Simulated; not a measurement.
# The crystal structure of LaScO₃

LaScO₃ in the orthorhombic space group Pnma; a = 5.710 Å, b = 7.961 Å and c = 5.595 Å. This is the relaxed structure, by LDA.

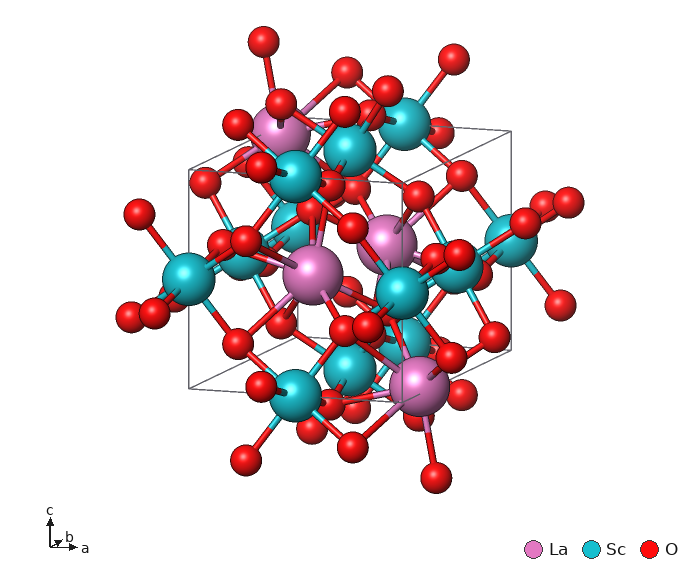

Thin lines mark the conventional cell. Atoms beyond the cell are drawn where they complete the neighbours of those inside.

Around each La lie eight O, 2.35–2.84 Å away. Around each Sc lie six O, at the corners of an octahedron, 2.07–2.08 Å away. The ScO₆ octahedra share corners with one another. Taken together, the bonds run through the whole crystal in three dimensions.

The conventional cell holds 4 formula units in 254.4 Å³, which makes a density of 6.05 g/cm³. The run says nothing on whether this crystal structure is the stable one.

Run time: 3 min on 4 threads of AMD EPYC 7R43 (Zen 3), shared host (cell relaxation, LDA, LaScO3, 20 atoms, k-mesh 5×4×5, cutoff 420 eV).
